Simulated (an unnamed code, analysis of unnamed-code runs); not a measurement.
# monolayer PdS2 with Pd_S

We look for the structure, spin, formation energy and gap states of neutral Pd_S in monolayer PdS2. Model: a cell of 54 host atoms with 1 S taken out and 1 Pd put in.

Main program and level: unnamed code; plane-wave PAW DFT, PBEsol; supercells relaxed in a periodic cell with vacuum, the primitive cell and the final single points with the Coulomb interaction cut along the normal.

## Step 1: Set-up

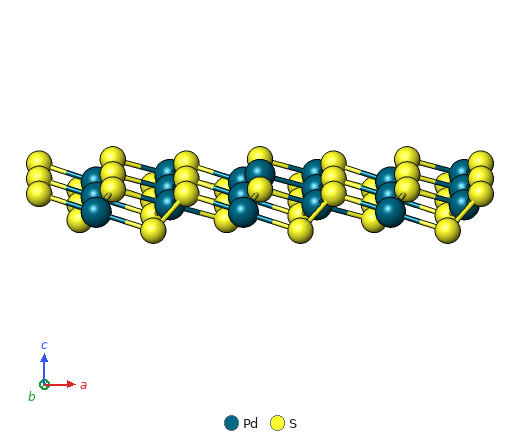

Start, viewed nearly edge on; palladium blue, sulfur yellow. Some periodic images of atoms are drawn too.

The cell holds 54 atoms: 19 Pd and 35 S. Cell: a = 16.510 Å, b = 16.207 Å, c = 29.000 Å, α = 90.0°, β = 90.0°, γ = 90.0°. It derives from PdS2 (PdS2 monolayer (from Pbca)), repeated 3×3×1. Vacuum lies along c. Nearest the centre at fractional (0.500, 0.429, 0.522): Pd28 at 0.00 Å, S29 at 2.10 Å, Pd25 at 2.30 Å, Pd20 at 2.31 Å, S39 at 3.16 Å, S21 at 3.16 Å, S30 at 3.34 Å, S24 at 3.34 Å.

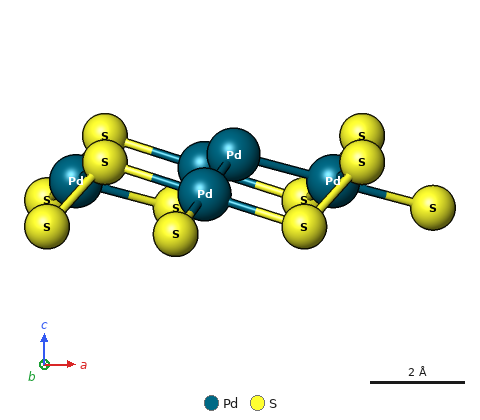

The atoms within 5 Å of the centre.

As a file:

```xyz
54
Lattice="16.5099 0.0000 0.0000 0.0000 16.2067 0.0000 0.0000 0.0000 29.0000" Properties=species:S:1:pos:R:3
Pd    4.8869    2.1231   14.5000
Pd    2.1353    4.8242   14.5000
S     0.0026    5.3946   15.1318
S     2.7542    1.5527   15.1318
S     1.5163    2.6935   13.8682
S     4.2680    4.2538   13.8682
Pd    4.8869    7.5253   14.5000
Pd    2.1353   10.2264   14.5000
S     0.0026   10.7968   15.1318
S     2.7542    6.9549   15.1318
S     1.5163    8.0957   13.8682
S     4.2680    9.6560   13.8682
Pd    4.8869   12.9275   14.5000
Pd    2.1353   15.6286   14.5000
S     0.0026   16.1990   15.1318
S     2.7542   12.3572   15.1318
S     1.5163   13.4979   13.8682
S     4.2680   15.0583   13.8682
Pd   10.3902    2.1231   14.5000
Pd    7.6386    4.8242   14.5000
S     5.5059    5.3946   15.1318
S     8.2575    1.5527   15.1318
S     7.0196    2.6935   13.8682
S     9.7713    4.2538   13.8682
Pd   10.3902    7.5253   14.5000
Pd    7.6386   10.2264   14.5000
S     5.5059   10.7968   15.1318
Pd    8.2575    6.9549   15.1318
S     7.0196    8.0957   13.8682
S     9.7713    9.6560   13.8682
Pd   10.3902   12.9275   14.5000
Pd    7.6386   15.6286   14.5000
S     5.5059   16.1990   15.1318
S     8.2575   12.3572   15.1318
S     7.0196   13.4979   13.8682
S     9.7713   15.0583   13.8682
Pd   15.8935    2.1231   14.5000
Pd   13.1419    4.8242   14.5000
S    11.0092    5.3946   15.1318
S    13.7608    1.5527   15.1318
S    12.5229    2.6935   13.8682
S    15.2746    4.2538   13.8682
Pd   15.8935    7.5253   14.5000
Pd   13.1419   10.2264   14.5000
S    11.0092   10.7968   15.1318
S    13.7608    6.9549   15.1318
S    12.5229    8.0957   13.8682
S    15.2746    9.6560   13.8682
Pd   15.8935   12.9275   14.5000
Pd   13.1419   15.6286   14.5000
S    11.0092   16.1990   15.1318
S    13.7608   12.3572   15.1318
S    12.5229   13.4979   13.8682
S    15.2746   15.0583   13.8682
```

The cell's shortest repeat is 16.2 Å.

## Step 2: The perfect sheet

One layer is cut from the bulk crystal and relaxed, atoms and in-plane cell, with the Coulomb interaction cut along the normal so that the layer doesn't feel its images.

Contents of cell/input.yaml:

```yaml
crystal:
  lattice:
    - [5.541, 0.0, 0.0]
    - [0.0, 5.46, 0.0]
    - [0.0, 0.0, 25.12965]
  atoms:
    - { symbol: Pd, position: [0.888, 0.393, 0.5] }
    - { symbol: Pd, position: [0.388, 0.893, 0.5] }
    - { symbol: S, position: [0.0, 1.0, 0.5224764] }
    - { symbol: S, position: [0.5, 0.286, 0.5224764] }
    - { symbol: S, position: [0.276, 0.5, 0.4775236] }
    - { symbol: S, position: [0.776, 0.786, 0.4775236] }
  periodic: [true, true, false]
basis:
  ecutwfc: 420
  xc_grid: 2
hamiltonian:
  xc: pbesol
kpoints:
  mp_grid: { grid: [6, 6, 1] }
scf:
  occupations: { method: fermi_dirac, width: 0.02 }
  max_iter: 100
relax:
  f_tol: 0.005
  max_steps: 60
  cell: {}
output:
  forces: true
checkpoint:
  write: "../cell.run"
  compress: false
  write_wavefunctions: false
  write_every: 100000
```

The run is started by

```console
$ dft run input.yaml --threads 4 --pin off --max-ram 10362MiB --backend cpu --events-out ev --progress --plain --runs-dir out
```

Numbers of over 12 decimals in the logs are rounded to 6 here.

The log of the run:

```text
[... repeated set-up lines and file paths are left out, and long positions are rounded to six places ...]
Engine: dft, aarch64-unknown-linux-gnu
Pseudopotentials: kind: paw
Pseudopotential: Pd, paw, valence charge 18, recommended cutoff 420 eV (normal), Pd.paw
Pseudopotential: S, paw, valence charge 6, recommended cutoff 420 eV (normal), S.paw
Functional definition: PBEsol
  exchange = pbesol_x
  correlation = pbesol_c
Crystal: 6 atoms, lattice volume = 760.269 Å³
Basis set: ecut = 420 eV, 14827 PW (Γ), exchange–correlation on 80×80×360 points (8 copies of the dense FFT grid, shifted against one another)
Bands: 36, of which v1, the nominal top of the filled ones, is band 30 counted from 1 (29 counted from 0)
Symmetry: 4 space group operations
Space group: P21/c (ITA 14), of the structure as read, at distance tolerance 9.1e-5 Å
k-points: 16 of 36
Non-local potential: Pd, projectors of the file, l = 0: 2, l = 1: 2, l = 2: 2, l = 3: 1
Non-local potential: S, projectors of the file, l = 0: 2, l = 1: 2, l = 2: 2
PAW form: soft (Blöchl's): semilocal exchange-correlation on the pseudo side does not see the compensation charge
PAW frozen core: Pd, regenerated for the run's functional, and the local potential with it (the file was generated under x = pbe(κ = 0.804, μ = 0.219515), c = pbe(β = 0.066725))
PAW frozen core: S, regenerated for the run's functional, and the local potential with it (the file was generated under x = pbe(κ = 0.804, μ = 0.219515), c = pbe(β = 0.066725))
PAW one-centre angular grid: Pd, 590 points (default); XC on 64 Gauss nodes
PAW one-centre angular grid: S, 110 points (default); XC on 64 Gauss nodes
Initial density: superposition of atomic densities (neutral atoms: chi_scale 0, normalization atom), corrected by the library's trained network
Initial wavefunctions: pseudopotential atomic-orbital guess
Functional: x = pbesol(κ = 0.804, μ = 0.123457), c = pbesol(β = 0.046)
SCF iter   1: F=—  HF=-17354.544548 eV  |F-HF|=—  |Δ(HF+E_count)|=         —  Δρ=2.70e-3  dr2=4.24e-2  ethr=1.77e-3  ⟨swp⟩=17.1  Hψ=4521  notcnv=0
preconditioner: auto → Resta (q_TF=auto, 1.787 Å⁻¹)  ε∞=2.2  [insulator: Δε(μ)=0.896 eV  Ē_g=8.324 eV  σ=0.020 eV  W_gap=1.00  n_scr=86 (ndim 8)  ℏωp=8.9 eV  f_vac=0.806  D(μ)=0.00/eV (n_scr^D=0)  ε∞_Penn≈2.2  vacuum switching on, ρ_ref=5.0e-3 e/Å³]
SCF iter   2: F=—  HF=-17354.541461 eV  |F-HF|=—  |Δ(HF+E_count)|=   3.09e-3  Δρ=1.48e-3  dr2=1.86e-2  ethr=7.06e-5  ⟨swp⟩=3.3  Hψ=1590  notcnv=0  defer=30
SCF iter   3: F=—  HF=-17354.539432 eV  |F-HF|=—  |Δ(HF+E_count)|=   2.03e-3  Δρ=8.20e-4  dr2=3.94e-3  ethr=3.10e-5  ⟨swp⟩=3.0  Hψ=1150  notcnv=0  defer=30
[...]
relax step   2: F+E_penalty+E_count = -17354.60412907 eV  Δ(F+E_penalty+E_count) = -6.454e-2 eV  max|allowed force component| = 1.542e-1 eV/Å  Δτ_max = 0.0428 Å  P = -0.069 N/m  Ω = 754.172 Å³  energy of the carried Pulay correction = +1.802e-4 eV  fix = [c, alpha, beta]  reactions: c -0.000 N/m; beta -0.000 N/m/rad  (6 SCF iters, dr2 threshold 6.00e-7 eV, accepted)
[...]
relax step   5: F+E_penalty+E_count = -17354.61190503 eV  Δ(F+E_penalty+E_count) = +3.827e-4 eV  max|allowed force component| = 4.635e-3 eV/Å  Δτ_max = 0.0000 Å  P = -0.009 N/m  Ω = 747.106 Å³  fix = [c, alpha, beta]  reactions: c -0.000 N/m; beta -0.000 N/m/rad  stress off target by 1.64e-2 N/m on what of the cell is left free  SCF on the basis re-selected at this cell (its energy is not comparable with the rows above)  (6 SCF iters)
basis re-selected at this cell: Δ(F+E_penalty+E_count) = +3.827e-4 eV, ΔP = +0.000 N/m vs the last step (what re-selecting the basis moved, of the pressure what is left beyond the Pulay correction that the steps carried, after the strain that the cell walked [...]
SCF converged after 6 iterations
Free energy (F): -17354.611905 eV
Harris-Foulkes:  -17354.611905 eV  (|F-HF|=3.64e-12)
Internal energy: -17354.611905 eV  (E = F + TS)
E sigma→0 (E₀):  -17354.611905 eV
Fermi energy:    -4.935660 eV
--- Per-component energies (eV) ---
  E_band       = -1491.125378
  E_kinetic    = 1454.653624
  E_local      = -66501.434382  (includes V_loc(G=0)·N_el)
  E_nonlocal   = 552.475862
  E_hartree    = 32226.318620
  E_xc         = -718.533844
  E_vxc        = -769.973025  (∫ρ·V_xc dr)
  E_paw        = -9706.316159  (= ΣΔE_a)
  E_vpaw       = -679.484999  (= ΣTr[D̂ρ^β])
  E_aug_tail   = 0.000404  (compensation charges beyond the density's cutoff)
  E_ewald      = 25337.371124
  E_core_change = 0.852845  (= ΣΔE_core)
  E_smearing   = -0.000000  (= −TS)
  E_closure    = -0.000000  (closes the sum)
  Σ components = -17354.611905   (vs F -17354.611905, Δ=0.00e0)
--- Forces (eV/Å), atoms counted from 1 ---
  atom   1  Pd     0.00000000     0.00000000     0.00000000
  atom   2  Pd     0.00000000     0.00000000    -0.00000000
  atom   3  S      0.00398199    -0.00406459    -0.00463537
  atom   4  S      0.00398199     0.00406459    -0.00463537
  atom   5  S     -0.00398199    -0.00406459     0.00463537
  atom   6  S     -0.00398199     0.00406459     0.00463537
  max |Σ_I F_I| component: 0.00e0 eV/Å
--- 2D stress c σ (N/m, compression-positive) ---
       -0.001303       0.000000       0.000000
        0.000000      -0.016384      -0.000000
        0.000000      -0.000000      -0.000000
  P = ½ c Tr σ = -0.0088 N/m
--- Relaxed structure (4 steps of the walk, 4 accepted, 1 SCFs on fresh bases) ---
  F+E_penalty+E_count = -17354.61190503 eV   max|allowed force component| = 4.635e-3 eV/Å   (the final SCF, on the basis selected at the relaxed cell)
  cell:  # Å, volume = 747.1059 Å³
    - [5.503295, 0, 0]
    - [0, 5.402228, 0]
    - [0, 0, 25.12965]
  atoms:
    - { symbol: Pd, position: [0.888, 0.393, 0.5] }
    - { symbol: Pd, position: [0.388, 0.893, 0.5] }
    - { symbol: S, position: [0.000467, 0.998581, 0.525143] }
    - { symbol: S, position: [0.500467, 0.287419, 0.525143] }
    - { symbol: S, position: [0.275533, 0.498581, 0.474857] }
    - { symbol: S, position: [0.775533, 0.787419, 0.474857] }
```

The job ended after 35 s (4 threads of Arm Neoverse V1, shared host; peak memory 1.3 GiB).

The in-plane vectors went from 5.541 and 5.460 Å, as in the bulk, to 5.503 and 5.402 Å; the layer is 1.26 Å thick between its outer atoms.

## Step 3: Does the sheet stay flat and symmetric?

The defect-free supercell is relaxed from atoms displaced by 0.08 Å at random. A buckling or a charge-density wave of the sheet itself would otherwise be counted to the defect.

Contents of pristine.relax/input.yaml:

```yaml
crystal:
  lattice:
    - [16.5098838651, 0.0, 0.0]
    - [0.0, 16.2066852184, 0.0]
    - [0.0, 0.0, 13.0]
  atoms:
    - { symbol: Pd, position: [0.296, 0.131, 0.5] }
    - { symbol: Pd, position: [0.1293333333, 0.2976666667, 0.5] }
    - { symbol: S, position: [0.000155698, 0.3328604544, 0.5486026366] }
    - { symbol: S, position: [0.1668223646, 0.0958062123, 0.5486026366] }
[... 44 atom lines left out ...]
    - { symbol: Pd, position: [0.9626666667, 0.7976666667, 0.5] }
    - { symbol: Pd, position: [0.796, 0.9643333333, 0.5] }
    - { symbol: S, position: [0.6668223646, 0.999527121, 0.5486026366] }
    - { symbol: S, position: [0.8334890313, 0.762472879, 0.5486026366] }
    - { symbol: S, position: [0.7585109687, 0.8328604544, 0.4513973634] }
    - { symbol: S, position: [0.9251776354, 0.9291395456, 0.4513973634] }
basis:
  ecutwfc: 420
  xc_grid: 2
hamiltonian:
  xc: pbesol
kpoints:
  mp_grid: { grid: [1, 1, 1] }
scf:
  occupations: { method: fermi_dirac, width: 0.01 }
  max_iter: 100
output:
  forces: true
relax:
  f_tol: 0.015
  max_steps: 100
  random_displacement: { amplitude: 0.08, seed: 8338 }
```

The log of the run:

```text
[...]
Crystal: 54 atoms, lattice volume = 3478.416 Å³
Basis set: ecut = 420 eV, 67971 PW (Γ), exchange–correlation on 240×240×180 points (8 copies of the dense FFT grid, shifted against one another)
Bands: 324, of which v1, the nominal top of the filled ones, is band 270 counted from 1 (269 counted from 0)
Symmetry: 1 space group operations
k-points: 1
[...]
SCF iter   1: F=—  HF=-156189.709191 eV  |F-HF|=—  |Δ(HF+E_count)|=         —  Δρ=3.60e-3  dr2=3.50e-1  ethr=1.77e-3  ⟨swp⟩=7.0  Hψ=1401  notcnv=0  defer=19
[...]
SCF iter   9: F=-156189.690364 eV  HF=-156189.690364 eV  |F-HF|=8.11e-8  |Δ(HF+E_count)|=   3.52e-7  Δρ=4.72e-6  dr2=9.57e-7  ethr=1.04e-9  ⟨swp⟩=4.0  Hψ=1046  notcnv=0
SCF 1 converged in 9 iterations: F = -156189.690364 eV  dr2 = 9.57e-7
[...]
- { symbol: Pd, position: [0.295585, 0.464463, 0.501943] }
    - { symbol: Pd, position: [0.128905, 0.631204, 0.502210] }
    - { symbol: S, position: [-0.000304, 0.666430, 0.550069] }
    - { symbol: S, position: [0.166425, 0.429113, 0.549853] }
    - { symbol: S, position: [0.091451, 0.499828, 0.453667] }
    - { symbol: S, position: [0.258064, 0.595998, 0.454167] }
    - { symbol: Pd, position: [0.295583, 0.797793, 0.501906] }
    - { symbol: Pd, position: [0.128936, 0.964461, 0.501098] }
[...]
- { symbol: Pd, position: [0.628931, 0.131174, 0.501026] }
    - { symbol: Pd, position: [0.462275, 0.297820, 0.501378] }
[...]
- { symbol: Pd, position: [0.962265, 0.464496, 0.501463] }
    - { symbol: Pd, position: [0.795588, 0.631189, 0.501485] }
[...]
- { symbol: Pd, position: [0.962252, 0.797824, 0.501513] }
    - { symbol: Pd, position: [0.795605, 0.964487, 0.500995] }
    - { symbol: S, position: [0.666477, 0.999726, 0.549159] }
    - { symbol: S, position: [0.833069, 0.762682, 0.549583] }
    - { symbol: S, position: [0.758071, 0.832991, 0.452976] }
    - { symbol: S, position: [0.924740, 0.929182, 0.452899] }
[key lines of the parts left out:]
SCF converged after 8 iterations
Free energy (F): -156191.572699 eV
Fermi energy:    -0.523067 eV
```

Run time: 1.8 min. Hardware: 4 threads; peak memory 3.4 GiB.

At the zone centre alone the symmetric supercell lies within 2 meV an atom of the primitive cell's dense mesh.

It ends 0.005 eV below the symmetric cell, so the symmetric sheet is kept as the host.

## Step 4: Band edges against the vacuum level

With the interaction cut along the normal, the potential far from the sheet is the zero of energy, so band edges and defect states of different cells share one scale, as long as a cell has no dipole along the normal.

Contents of host/input.yaml:

```yaml
crystal:
  lattice:
    - [5.5032946217, 0.0, 0.0]
    - [0.0, 5.4022284061, 0.0]
    - [0.0, 0.0, 29.0]
  atoms:
    - { symbol: Pd, position: [0.888, 0.393, 0.5] }
    - { symbol: Pd, position: [0.388, 0.893, 0.5] }
    - { symbol: S, position: [0.0004670939, 0.9985813631, 0.5217873888] }
    - { symbol: S, position: [0.5004670939, 0.2874186369, 0.5217873888] }
    - { symbol: S, position: [0.2755329061, 0.4985813631, 0.4782126112] }
    - { symbol: S, position: [0.7755329061, 0.7874186369, 0.4782126112] }
  periodic: [true, true, false]
basis:
  ecutwfc: 420
  xc_grid: 2
hamiltonian:
  xc: pbesol
kpoints:
  mp_grid: { grid: [3, 3, 1] }
  band_path: { path: [VBM, CBM], npoints: 1 }
scf:
  occupations: { method: fixed }
  max_iter: 100
output:
  forces: true
  eigenvalues: true
  write_potential: true
  volumetric_format: npy
```

The log of the run:

```text
[...]
Crystal: 6 atoms, lattice volume = 862.172 Å³
Basis set: ecut = 420 eV, 16777 PW (Γ), exchange–correlation on 80×80×400 points (8 copies of the dense FFT grid, shifted against one another)
Bands: 36, of which v1, the nominal top of the filled ones, is band 30 counted from 1 (29 counted from 0)
Symmetry: 4 space group operations
[...]
k-points: 4 of 9
[...]
SCF iter   1: F=—  HF=-17354.622138 eV  |F-HF|=—  |Δ(HF+E_count)|=         —  Δρ=2.31e-3  dr2=3.45e-2  ethr=1.77e-3  ⟨swp⟩=7.8  Hψ=806  notcnv=0  defer=16
[...]
SCF iter   8: F=-17354.618581 eV  HF=-17354.618581 eV  |F-HF|=4.24e-9  |Δ(HF+E_count)|=   2.61e-7  Δρ=5.19e-7  dr2=2.19e-9  ethr=1.67e-10  ⟨swp⟩=34.5  Hψ=2040  notcnv=0
SCF 1 converged in 8 iterations: F = -17354.618581 eV  dr2 = 2.19e-9
[...]
NSCF: frozen V_eff on 16 k-points
[...]
SCF converged after 8 iterations
Free energy (F): -17354.618581 eV
[...]
Internal energy: -17354.618581 eV  (E = F + TS)
E sigma→0 (E₀):  -17354.618581 eV
Fermi energy:    -5.574301 eV
[...]
--- Forces (eV/Å), atoms counted from 1 ---
  atom   1  Pd     0.00000000     0.00000000     0.00000000
  atom   2  Pd     0.00000000     0.00000000    -0.00000000
  atom   3  S     -0.01300682    -0.02437780    -0.05996933
  atom   4  S     -0.01300682     0.02437780    -0.05996933
  atom   5  S      0.01300682    -0.02437780     0.05996933
  atom   6  S      0.01300682     0.02437780     0.05996933
  max |Σ_I F_I| component: 1.39e-17 eV/Å
--- Band table (eV) ---
[...]
[... further k-points left out ...]
```

Elapsed: 17 s, on 4 threads; peak memory 1.1 GiB; 64 s of CPU time.

The band edges were searched for over the zone, on the density of this mesh. The valence top lies 5.57 eV and the conduction bottom 4.28 eV below the vacuum level: a gap of 1.29 eV.

(Continued in part 2 of 2.)

[Logs are printed without paths, hosts, clocks, repeated set-up lines and the standing remarks that a program may print on its own settings, such as how far it seeks lower states.]

[Hosts, paths, dates, database ids (printed as entryN), source tags and the programs' standing remarks are cut or masked in the printed files.]

[Maps of the electrostatic potential energy from the unnamed code leave out the sawtooth potential of an applied field or a dipole correction, so their vacuum need not be flat.]
